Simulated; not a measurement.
**C2H7GaOSi: single-point calculation**

The run: single-point calculation of C2H7GaOSi, multiplicity 3. Method and program: UKS BHLYP-d3bj/aug-cc-pVTZ.

The geometry comes from this level: PBE0-D4/def2-TZVP. Figures and captions count atoms from 1; the log counts them from 0 in places.

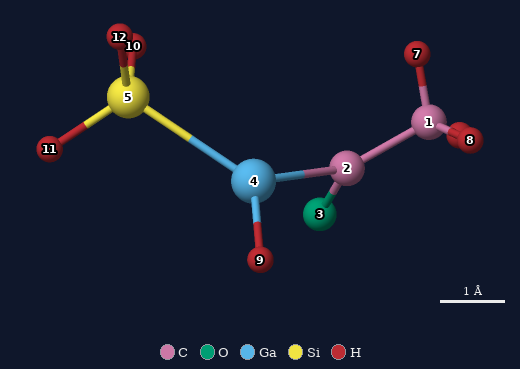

Figure 1. The structure as given in the input (ball-and-stick view, seen at a tilt; atoms are numbered from 1 in the order of the input). Sticks mark near contacts. Bond lengths as drawn: C–C 1.49 Å, C–Ga 1.99 Å, C–H 1.09 Å, C–O 1.22 Å, Ga–H 1.57 Å, Ga–Si 2.41 Å and H–Si 1.49 Å.

### Input file
```yaml
crystal:
  periodic: [false, false, false]
  atoms:
    - {symbol: C, position_ang: [-0.551654, -0.226143, 2.329647]}
    - {symbol: C, position_ang: [-0.174768, -0.763445, 0.991919]}
    - {symbol: O, position_ang: [0.636557, -1.663713, 0.849528]}
    - {symbol: Ga, position_ang: [-0.629668, -0.439896, -0.922293]}
    - {symbol: Si, position_ang: [0.874879, 0.928568, -2.206954]}
    - {symbol: H, position_ang: [-0.014670, -0.740671, 3.129539]}
    - {symbol: H, position_ang: [-0.336893, 0.846617, 2.356978]}
    - {symbol: H, position_ang: [-1.631968, -0.332338, 2.467135]}
    - {symbol: H, position_ang: [-1.745298, -1.365705, -1.522791]}
    - {symbol: H, position_ang: [2.064438, 1.330885, -1.408353]}
    - {symbol: H, position_ang: [1.345592, 0.252042, -3.446520]}
    - {symbol: H, position_ang: [0.163454, 2.173800, -2.617825]}
basis:
  gaussian: {orbitals: aug-cc-pVTZ, point_charges: [{charge: 2.00, position_ang: [6.622, -0.397, 0.694]}]}
magnetization: {spin_polarized: true, initial_magnetization: 2}
hamiltonian: {xc: {name: BHLYP}, dispersion: d3bj}
output: {forces: true}
```

Run on 4 threads of Arm Neoverse V2, 23 GiB of memory available, shared host.

Launched with:
```bash
dft run in.yaml --threads 4 --pin off --events-out ev --progress --plain --max-ram 10444MiB
```

### Output
```
Functional definition: BHLYP
  name "BHLYP"
  cite "Becke, J. Chem. Phys. 98, 1372 (1993) doi:10.1063/1.464304"
  cite "Becke, Phys. Rev. A 38, 3098 (1988) doi:10.1103/PhysRevA.38.3098"
  cite "Lee, Yang & Parr, Phys. Rev. B 37, 785 (1988) doi:10.1103/PhysRevB.37.785"
  parameter a = 0.5
  exchange = (1 - a)*b88_x + a*exact_x
  correlation = lyp_c
2030 factors; their error is unknown
mean field evaluation 1: about -64471.6509 eV, gradient 5.0e1 eV
mean field evaluation 2: about -64337.4652 eV, gradient 1.4e2 eV
mean field evaluation 4: about -64483.9499 eV, gradient 2.8e1 eV
mean field evaluation 8: about -64487.5644 eV, gradient 6.8e-1 eV
mean field evaluation 16: about -64488.1497 eV, gradient 2.3e-2 eV
mean field evaluation 32: about -64488.1497 eV, gradient 3.4e-5 eV
a density is far from that of the atoms, so the factors are made again for it
2522 factors; integrals over basis functions are off by at most 1.2e-3 eV
mean field -64488.14948076 eV, -2369.8957817802 hartree, gradient 2.5e-5 eV, S^2 2.014115; 0 other end points of the search recorded, 0 dependent functions left out
the calculation of the forces begins
reference -64488.14988384 eV, -2369.8957965932 hartree; 37, 35 occupied and 371, 373 virtual orbitals, 2522 factors
Total energy: -64488.51374451 eV, -2369.9091682262 hartree
Atom 0 at    -0.551654    -0.226143     2.329647 Å, force    -0.361683     0.764353     0.386756 eV/Å
Atom 1 at    -0.174768    -0.763445     0.991919 Å, force     3.152010    -3.720640     1.895171 eV/Å
Atom 2 at     0.636557    -1.663713     0.849528 Å, force    -2.369269     2.491502     0.169667 eV/Å
Atom 3 at    -0.629668    -0.439896    -0.922293 Å, force     0.254414     0.055115    -2.374226 eV/Å
Atom 4 at     0.874879     0.928568    -2.206954 Å, force     0.603690     1.998574    -0.521559 eV/Å
Atom 5 at    -0.014670    -0.740671     3.129539 Å, force    -0.151445     0.097717    -0.481140 eV/Å
Atom 6 at    -0.336893     0.846617     2.356978 Å, force    -0.041924    -0.283533    -0.215514 eV/Å
Atom 7 at    -1.631968    -0.332338     2.467135 Å, force     0.308134     0.034848    -0.110029 eV/Å
Atom 8 at    -1.745298    -1.365705    -1.522791 Å, force    -0.025696     0.113254     0.454764 eV/Å
Atom 9 at     2.064438     1.330885    -1.408353 Å, force     0.254656    -1.121799     0.386802 eV/Å
Atom 10 at     1.345592     0.252042    -3.446520 Å, force     0.060435    -0.505063     0.975306 eV/Å
Atom 11 at     0.163454     2.173800    -2.617825 Å, force     0.066482    -0.370829     0.225284 eV/Å
Dipole moment:    -5.093148    -0.115735     0.464033 e Å
```

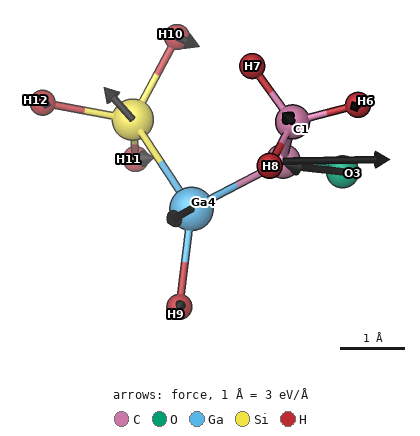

Figure 2. Forces on the atoms as black arrows (ball-and-stick view, seen at a tilt; atoms are numbered from 1 in the order of the input); the smallest are left out. The largest act on C2 (5.23 eV/Å); O3 (3.44 eV/Å); Ga4 (2.39 eV/Å); Si5 (2.15 eV/Å). The geometry is not a stationary point of this energy.

### Summary

| quantity | value |
| --- | --- |
| outcome | converged |
| total energy | −64488.5137 eV |
| mean-field energy | −64488.1499 eV |
| dispersion energy | −0.3639 eV |
| ⟨S²⟩ | 2.014 |
| SCF solution under orbital rotations | stable |
| largest force (length of the vector) | 5.232 eV/Å |
| dipole moment | 24.57 D |
| wall time | 1.8 min (CPU time 6.9 min) |
| peak memory | 3.1 GiB |
